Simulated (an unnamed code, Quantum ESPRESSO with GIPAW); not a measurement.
# CO2: from the crystal structure to its NMR spectrum

What would the 13C NMR spectrum of CO2 look like, and which site gives which line?

Program: Quantum ESPRESSO with GIPAW 8.0dev (patched build). Level of theory: DFT, PBEsol, plane-wave PAW (pslibrary 1.0.0 recipes), scalar-relativistic, GIPAW; a patched development version of the program. Results are calculated unless marked as measured.

## 1. Starting point

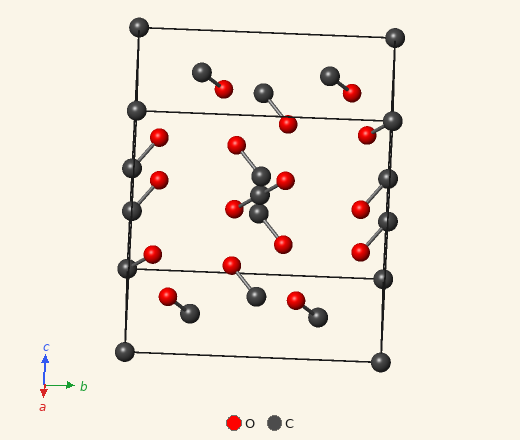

Start, viewed slightly off an axis; oxygen red, carbon dark grey. Bonds to atoms that aren't drawn are left out. Some periodic images of atoms are drawn too.

The cell is a computed entry of the Materials Project; it need not be the form that is stable at ambient conditions.

This structure had its atoms relaxed beforehand (DFT, PBEsol, plane-wave PAW (pslibrary 1.0.0 recipes), Quantum ESPRESSO with GIPAW), starting from the database entry, since shieldings follow bond lengths closely.

## 2. The SCF step

First the ground state. The response equations take the occupied wavefunctions as exact, so conv_thr is set much tighter than for an energy. No empty states are asked for: the response is solved without them. The mesh has a spacing of 0.31 Å⁻¹ at most. The PAW files were made with ld1.x from the pslibrary 1.0.0 recipes, with GIPAW reconstruction switched on.

The input, scf.in:

```
&control
  calculation = 'scf'
  prefix = 'x'
  outdir = './tmp/'
  pseudo_dir = './'
/
&system
  ibrav = 0
  nat = 24
  ntyp = 2
  ecutwfc = 55
  ecutrho = 330
  nbnd = 64
/
&electrons
  conv_thr = 1.0d-10
  mixing_beta = 0.7
  electron_maxstep = 100
/
ATOMIC_SPECIES
  O 15.999 O.pbesol-n-kjpaw_psl.1.0.0-gipaw.UPF
  C 12.011 C.pbesol-n-kjpaw_psl.1.0.0-gipaw.UPF
CELL_PARAMETERS angstrom
  4.89174840 2.82425226 4.05182700
  -4.89174840 2.82425226 4.05182700
  0.00000000 -5.64850451 4.05182700
ATOMIC_POSITIONS crystal
  O 0.83996549 0.90113351 0.39683173
  O 0.39683173 0.83996549 0.90113351
  O 0.90113351 0.39683173 0.83996549
  O 0.89683173 0.40113351 0.33996549
  O 0.33996549 0.89683173 0.40113351
  O 0.40113351 0.33996549 0.89683173
  O 0.16003451 0.09886649 0.60316827
  O 0.60316827 0.16003451 0.09886649
  O 0.09886649 0.60316827 0.16003451
  O 0.10316827 0.59886649 0.66003451
  O 0.66003451 0.10316827 0.59886649
  O 0.59886649 0.66003451 0.10316827
  O 0.59627452 0.59627452 0.59627452
  O 0.09627452 0.09627452 0.09627452
  O 0.40372548 0.40372548 0.40372548
  O 0.90372548 0.90372548 0.90372548
  C 0.25000000 0.99785141 0.50214859
  C 0.50214859 0.25000000 0.99785141
  C 0.99785141 0.50214859 0.25000000
  C 0.00214859 0.49785141 0.75000000
  C 0.75000000 0.00214859 0.49785141
  C 0.49785141 0.75000000 0.00214859
  C 0.50000000 0.50000000 0.50000000
  C -0.00000000 0.00000000 -0.00000000
K_POINTS automatic
  3 3 3 0 0 0
```

Command:

```console
$ mpirun -np 4 pw.x -nk 4 -in scf.in > scf.out
```

Log:

```text
using ibrav=0 with symmetry is DISCOURAGED, use correct ibrav instead

     bravais-lattice index     =            0
     lattice parameter (alat)  =      13.1364  a.u.
     unit-cell volume          =    2266.5554 (a.u.)^3
     number of atoms/cell      =           24
     number of atomic types    =            2
     number of electrons       =       128.00
     number of Kohn-Sham states=           64
     kinetic-energy cutoff     =      55.0000  Ry
     charge density cutoff     =     330.0000  Ry
     scf convergence threshold =      1.0E-10
     mixing beta               =       0.7000
     number of iterations used =            8  plain     mixing
     Exchange-correlation= SLA-PW-PSX-PSC
                           (   1   4  10   8   0   0   0)
[...]
O                 6.00    15.99900     O ( 1.00)
     C                 4.00    12.01100     C ( 1.00)

     12 Sym. Ops., with inversion, found ( 6 have fractional translation)
[...]
number of k points=     6
[...]
Dense  grid:   229335 G-vectors     FFT dimensions: (  80,  80,  80)

     Smooth grid:   124891 G-vectors     FFT dimensions: (  64,  64,  64)

     Check: negative core charge=   -0.000008

     Initial potential from superposition of free atoms

     starting charge     127.9996, renormalised to     128.0000
     Starting wfcs are   96 randomized atomic wfcs

     Self-consistent Calculation

     iteration #  1     ecut=    55.00 Ry     beta= 0.70
     Davidson diagonalization with overlap
     ethr =  1.00E-02,  avg # of iterations =  2.5

     total energy              =    -800.97035481 Ry
     estimated scf accuracy    <       3.32116732 Ry

     iteration #  2     ecut=    55.00 Ry     beta= 0.70
     Davidson diagonalization with overlap
     ethr =  2.59E-03,  avg # of iterations = 11.3

     total energy              =    -802.83728834 Ry
     estimated scf accuracy    <       3.77757047 Ry

     iteration #  3     ecut=    55.00 Ry     beta= 0.70
     Davidson diagonalization with overlap
     ethr =  2.59E-03,  avg # of iterations =  1.2

     total energy              =    -802.00105566 Ry
     estimated scf accuracy    <       1.24825171 Ry

[...]
c_bands: 5 eigenvalues not converged on the other pools
[...]
total energy              =    -803.42486816 Ry
[...]
iteration # 57     ecut=    55.00 Ry     beta= 0.70
     Davidson diagonalization with overlap
     ethr =  1.00E-13,  avg # of iterations =  1.3

     total energy              =    -803.42486816 Ry
     estimated scf accuracy    <          1.8E-10 Ry

     iteration # 58     ecut=    55.00 Ry     beta= 0.70
     Davidson diagonalization with overlap
     ethr =  1.00E-13,  avg # of iterations =  1.5

     End of self-consistent calculation
     [one-electron energies left out]

!    total energy              =    -803.42486816 Ry
     total all-electron energy =     -3007.453963 Ry
     estimated scf accuracy    <          7.0E-11 Ry

     The total energy is the sum of the following terms:
     one-electron contribution =    -350.79840107 Ry
     hartree contribution      =     227.47907125 Ry
     xc contribution           =    -152.36911599 Ry
     ewald contribution        =    -333.59292668 Ry
     one-center paw contrib.   =    -194.14349567 Ry

     convergence has been achieved in  58 iterations
[...]
JOB DONE.
```

Wall time 8.7 min (4 MPI ranks of Arm Neoverse V1, shared host); peak memory 1.3 GiB.

It converged in 58 cycles to an estimated accuracy of 7e-11 Ry, on 6 irreducible k-points.

## 3. GIPAW: job nmr

The job finds the current that a weak uniform field induces (applied as a long wave, q_gipaw) and the field that this current makes at each nucleus. On atoms with p or d valence electrons much of the paramagnetic part arises close to the nucleus, where the PAW partial waves rebuild the true states. pawproj makes the reconstruction use the PAW data sets' own projectors.

The input, nmr.in:

```
&inputgipaw
  job = 'nmr'
  prefix = 'x'
  tmp_dir = './tmp/'
  restart_mode = 'from_scratch'
  verbosity = 'low'
  q_gipaw = 0.01
  spline_ps = .true.
  conv_threshold = 1.0d-11
  use_nmr_macroscopic_shape = .false.
  pawproj(1) = .true.
  pawproj(2) = .true.
/
```

Command:

```console
$ mpirun -np 4 gipaw.x -in nmr.in > nmr.out
```

Log:

```text
[banner, memory and clock lines left out]
[a note of our patched build left out]

     Parallelizing q-star over 1 images

     IMPORTANT: XC functional enforced from input :
     Exchange-correlation= PBESOL
                           (   1   4  10   8   0   0   0)
     Any further DFT definition will be discarded
     Please, verify this is what you really want

     Check: negative core charge=   -0.000008
[...]
WARNING: some symmetry operations do not permute x, y and z, so the susceptibility and the shape term are
     wrong: all shieldings move alike (in wurtzite BN nosym gave 13 and 6 ppm more at 3 and 6 points an axis).
     Run pw.x with nosym, and raise the mesh until the susceptibility stays

     alpha_pv=     41.2825 eV

     spline_ps is .false., expect some extrapolation errors

     q-space interpolation up to    66.00 Rydberg

     GIPAW job: nmr
     NMR macroscopic correction: no
[...]
Computing the magnetic susceptibility     isolve=0    ethr=  0.1000E-10
     Starting from scratch
     k-point #    1 of     6      pool #  1    cpu time:       0.9
[...]
End of magnetic susceptibility calculation

     f-sum rule (1st term):
          -119.9655         -0.0000         -0.0000
             0.0000       -119.9655          0.0000
             0.0000          0.0000       -119.9740

     f-sum rule (2nd term):
            -2.8540          0.0000         -0.0000
            -0.0000         -2.8540          0.0000
            -0.0000          0.0000         -2.8455

     f-sum rule (should be  -122.8128):
          -122.8196         -0.0000         -0.0000
             0.0000       -122.8196          0.0000
             0.0000          0.0000       -122.8196

[... susceptibilities left out ...]
     Contributions to the NMR chemical shifts: -------------------------------

     Macroscopic shape contribution in ppm:                    0.00
             0.0000          0.0000          0.0000
             0.0000          0.0000          0.0000
             0.0000          0.0000          0.0000

     Core contribution in ppm:

     Atom  1  O   pos: ( -0.043044  0.384925  1.246143)  core sigma:         270.50
     Atom  2  O   pos: ( -0.311833 -0.229740  1.246143)  core sigma:         270.50
     Atom  3  O   pos: (  0.354877 -0.155186  1.246143)  core sigma:         270.50
     Atom  4  O   pos: (  0.348823  0.251096  0.954707)  core sigma:         270.50
     Atom  5  O   pos: ( -0.391867  0.176542  0.954707)  core sigma:         270.50
     Atom  6  O   pos: (  0.043044 -0.427637  0.954707)  core sigma:         270.50
     Atom  7  O   pos: (  0.043044 -0.384925  0.502477)  core sigma:         270.50
     Atom  8  O   pos: (  0.311833  0.229740  0.502477)  core sigma:         270.50
     Atom  9  O   pos: ( -0.354877  0.155186  0.502477)  core sigma:         270.50
     Atom 10  O   pos: ( -0.348823 -0.251096  0.793914)  core sigma:         270.50
[...]
Atom 15  O   pos: ( -0.000000  0.000000  0.705963)  core sigma:         270.50
     Atom 16  O   pos: ( -0.000000  0.000000  1.580273)  core sigma:         270.50
     Atom 17  C   pos: ( -0.526263  0.098952  1.020029)  core sigma:         199.99
     Atom 18  C   pos: (  0.177437 -0.505233  1.020029)  core sigma:         199.99
     Atom 19  C   pos: (  0.348826  0.406281  1.020029)  core sigma:         199.99
     Atom 20  C   pos: ( -0.348826 -0.406281  0.728592)  core sigma:         199.99
     Atom 21  C   pos: (  0.526263 -0.098952  0.728592)  core sigma:         199.99
     Atom 22  C   pos: ( -0.177437  0.505233  0.728592)  core sigma:         199.99
     Atom 23  C   pos: (  0.000000  0.000000  0.874310)  core sigma:         199.99
     Atom 24  C   pos: ( -0.000000  0.000000  0.000000)  core sigma:         199.99

     Bare contribution in ppm:

     Atom  1  O   pos: ( -0.043044  0.384925  1.246143)  bare sigma:          48.66
[...]
Atom  2  O   pos: ( -0.311833 -0.229740  1.246143)  bare sigma:          48.66
[...]
Atom  3  O   pos: (  0.354877 -0.155186  1.246143)  bare sigma:          48.66
[...]
Atom  4  O   pos: (  0.348823  0.251096  0.954707)  bare sigma:          48.66
[...]
Atom  5  O   pos: ( -0.391867  0.176542  0.954707)  bare sigma:          48.66
[...]
Atom  6  O   pos: (  0.043044 -0.427637  0.954707)  bare sigma:          48.66
[...]
Atom  7  O   pos: (  0.043044 -0.384925  0.502477)  bare sigma:          48.66
[...]
Atom  8  O   pos: (  0.311833  0.229740  0.502477)  bare sigma:          48.66
[...]
Atom  9  O   pos: ( -0.354877  0.155186  0.502477)  bare sigma:          48.66
[...]
Atom 10  O   pos: ( -0.348823 -0.251096  0.793914)  bare sigma:          48.66
[...]
Atom 15  O   pos: ( -0.000000  0.000000  0.705963)  bare sigma:          48.14
[...]
Atom 16  O   pos: ( -0.000000  0.000000  1.580273)  bare sigma:          48.14
[...]
Atom 17  C   pos: ( -0.526263  0.098952  1.020029)  bare sigma:         -54.72
[...]
Atom 21  C   pos: (  0.526263 -0.098952  0.728592)  para_oo sigma:          -1.00
[...]
Atom 22  C   pos: ( -0.177437  0.505233  0.728592)  para_oo sigma:          -1.00
[...]
Atom 23  C   pos: (  0.000000  0.000000  0.874310)  para_oo sigma:          -1.00
[...]
Atom 24  C   pos: ( -0.000000  0.000000  0.000000)  para_oo sigma:          -1.00
[...]
Paramagnetic US L_R Q_R contribution in ppm:

     Atom  1  O   pos: ( -0.043044  0.384925  1.246143)  para_lq sigma:        -207.03
[...]
Atom  2  O   pos: ( -0.311833 -0.229740  1.246143)  para_lq sigma:        -207.03
[...]
Atom  3  O   pos: (  0.354877 -0.155186  1.246143)  para_lq sigma:        -207.03
[...]
Atom  4  O   pos: (  0.348823  0.251096  0.954707)  para_lq sigma:        -207.03
[...]
Atom  5  O   pos: ( -0.391867  0.176542  0.954707)  para_lq sigma:        -207.03
[...]
Atom  6  O   pos: (  0.043044 -0.427637  0.954707)  para_lq sigma:        -207.03
[...]
Atom  7  O   pos: (  0.043044 -0.384925  0.502477)  para_lq sigma:        -207.03
[...]
Atom  8  O   pos: (  0.311833  0.229740  0.502477)  para_lq sigma:        -207.03
[...]
Atom  9  O   pos: ( -0.354877  0.155186  0.502477)  para_lq sigma:        -207.03
[...]
Atom 10  O   pos: ( -0.348823 -0.251096  0.793914)  para_lq sigma:        -207.03
[...]
Atom 15  O   pos: ( -0.000000  0.000000  0.705963)  para_lq sigma:        -206.97
[...]
Atom 16  O   pos: ( -0.000000  0.000000  1.580273)  para_lq sigma:        -206.97
[...]
Atom 17  C   pos: ( -0.526263  0.098952  1.020029)  para_lq sigma:         -27.51
[...]
Atom 18  C   pos: (  0.177437 -0.505233  1.020029)  para_lq sigma:         -27.51
[...]
Atom 19  C   pos: (  0.348826  0.406281  1.020029)  para_lq sigma:         -27.51
[...]
Atom 20  C   pos: ( -0.348826 -0.406281  0.728592)  para_lq sigma:         -27.51
[...]
Atom 21  C   pos: (  0.526263 -0.098952  0.728592)  para_lq sigma:         -27.51
[...]
Atom 22  C   pos: ( -0.177437  0.505233  0.728592)  para_lq sigma:         -27.51
[...]
Atom 23  C   pos: (  0.000000  0.000000  0.874310)  para_lq sigma:         -27.49
[...]
Atom 24  C   pos: ( -0.000000  0.000000  0.000000)  para_lq sigma:         -27.49
[...]
Total NMR chemical shifts in ppm: ---------------------------------------
     (adopting the Simpson convention for anisotropy and asymmetry)-----------

     Atom  1  O   pos: ( -0.043044  0.384925  1.246143)  Total sigma:         174.20
           267.8014        115.6007        -94.7689
           114.9593        136.2745        -54.1662
           -95.5688        -54.4616        118.5343

     O       1    anisotropy:    309.56    eta:    0.0181
[...]
Atom  2  O   pos: ( -0.311833 -0.229740  1.246143)  Total sigma:         174.20
[... its tensor is left out ...]
     Atom  3  O   pos: (  0.354877 -0.155186  1.246143)  Total sigma:         174.20
[... its tensor is left out ...]
     Atom  4  O   pos: (  0.348823  0.251096  0.954707)  Total sigma:         174.20
[... its tensor is left out ...]
     Atom  5  O   pos: ( -0.391867  0.176542  0.954707)  Total sigma:         174.20
[... its tensor is left out ...]
     Atom  6  O   pos: (  0.043044 -0.427637  0.954707)  Total sigma:         174.20
[... its tensor is left out ...]
     Atom  7  O   pos: (  0.043044 -0.384925  0.502477)  Total sigma:         174.20
[... its tensor is left out ...]
     Atom  8  O   pos: (  0.311833  0.229740  0.502477)  Total sigma:         174.20
[... its tensor is left out ...]
     Atom  9  O   pos: ( -0.354877  0.155186  0.502477)  Total sigma:         174.20
[... its tensor is left out ...]
     Atom 10  O   pos: ( -0.348823 -0.251096  0.793914)  Total sigma:         174.20
[... its tensor is left out ...]
     Atom 11  O   pos: (  0.391867 -0.176542  0.793914)  Total sigma:         174.20
[... its tensor is left out ...]
     Atom 12  O   pos: ( -0.043044  0.427637  0.793914)  Total sigma:         174.20
[... its tensor is left out ...]
     Atom 13  O   pos: ( -0.000000  0.000000  1.042658)  Total sigma:         172.36
            69.2786         -1.0311          0.0000
             1.0311         69.2786          0.0000
            -0.0000          0.0000        378.5263

     O      13    anisotropy:    309.25    eta:    0.0000
[...]
Atom 14  O   pos: (  0.000000  0.000000  0.168348)  Total sigma:         172.36
[... its tensor is left out ...]
     Atom 15  O   pos: ( -0.000000  0.000000  0.705963)  Total sigma:         172.36
[... its tensor is left out ...]
     Atom 16  O   pos: ( -0.000000  0.000000  1.580273)  Total sigma:         172.36
[... its tensor is left out ...]
     Atom 17  C   pos: ( -0.526263  0.098952  1.020029)  Total sigma:          38.06
           144.6873        128.9255       -107.5421
           128.9255         -4.1830        -62.0895
          -107.5976        -62.1215        -26.3142

     C      17    anisotropy:    349.42    eta:    0.0018
[...]
Atom 18  C   pos: (  0.177437 -0.505233  1.020029)  Total sigma:          38.06
[... its tensor is left out ...]
     Atom 19  C   pos: (  0.348826  0.406281  1.020029)  Total sigma:          38.06
[... its tensor is left out ...]
     Atom 20  C   pos: ( -0.348826 -0.406281  0.728592)  Total sigma:          38.06
[... its tensor is left out ...]
     Atom 21  C   pos: (  0.526263 -0.098952  0.728592)  Total sigma:          38.06
[... its tensor is left out ...]
     Atom 22  C   pos: ( -0.177437  0.505233  0.728592)  Total sigma:          38.06
[... its tensor is left out ...]
     Atom 23  C   pos: (  0.000000  0.000000  0.874310)  Total sigma:          38.26
           -77.9764         -0.6902         -0.0000
             0.6902        -77.9764          0.0000
            -0.0000          0.0000        270.7279

     C      23    anisotropy:    348.70    eta:    0.0000
[...]
Atom 24  C   pos: ( -0.000000  0.000000  0.000000)  Total sigma:          38.26
[... its tensor is left out ...]
```

It took 21 min on 4 MPI ranks; peak memory 1.1 GiB.

The f-sum rule is met to 0.0068 of 122.8 (0.006 %). Converged shieldings require that this miss be small, but a small miss does not prove them. gipaw.x warns that with these symmetry operations the susceptibility and the shape term are unreliable; the other terms are not touched.

From the symmetric part of each tensor, with principal values σ11 ≤ σ22 ≤ σ33: σ_iso is their mean, the span is σ33 − σ11 and the skew 3(σ_iso − σ22)/span. (gipaw.x prints an anisotropy in another convention.)

| site | atom no. | atoms in cell | σ_iso (ppm) | span (ppm) | skew |
| --- | --- | --- | --- | --- | --- |
| O(1) | 1 | 12 | 174.2 | 311.4 | 0.98 |
| O(2) | 13 | 4 | 172.4 | 309.2 | 1.00 |
| C(1) | 17 | 6 | 38.1 | 349.6 | 1.00 |
| C(2) | 23 | 2 | 38.3 | 348.7 | 1.00 |

The macroscopic shape term is switched off. For a spherical sample the valence susceptibility of this run would add about 7 ppm to every site, a rough estimate, since the susceptibility converges slowly and lacks part of the PAW terms, above all in hexagonal and trigonal cells. Differences within the crystal don't depend on it, but shieldings of different compounds can't be compared to better than a few ppm without it.

An axis of order three or more runs through O(2) and C(2), so two principal values coincide and the skew is ±1. In this run the largest span is that of C(1) (site symmetry 2), with principal values -78.6, -78.2 and 271.0 ppm. On O(1) the most shielded direction lies along its short bond to C: a field along the bond can't mix the bonding orbital with those across it, so the paramagnetic term is smallest there. On O(2) the most shielded direction lies along its short bond to C: a field along the bond can't mix the bonding orbital with those across it, so the paramagnetic term is smallest there.

How the isotropic values are made up (ppm). The core part is that of the free atom's core; bare is the current of the smooth valence states; the last two are what the PAW spheres add to the diamagnetic and the paramagnetic current:

| site | core | bare | reconstruction, dia | reconstruction, para |
| --- | --- | --- | --- | --- |
| O(1) | 270.5 | 48.7 | 17.2 | -162.1 |
| O(2) | 270.5 | 48.1 | 17.2 | -163.5 |
| C(1) | 200.0 | -54.7 | 4.7 | -111.9 |
| C(2) | 200.0 | -54.6 | 4.7 | -111.8 |

[end of part 1 of 2]

[Banner, clock, file and message-heading lines were taken out of the pw.x and gipaw.x logs.]

[Logs are printed without paths, hosts, clocks, repeated set-up lines and the standing remarks that a program may print on its own settings, such as how far it seeks lower states.]

[Hosts, paths, dates, database ids (printed as entryN), source tags and the programs' standing remarks are cut or masked in the printed files.]

[Where no reference line passes its bar on scatter, no shift is given, so a measured shift of this compound may stand uncompared.]
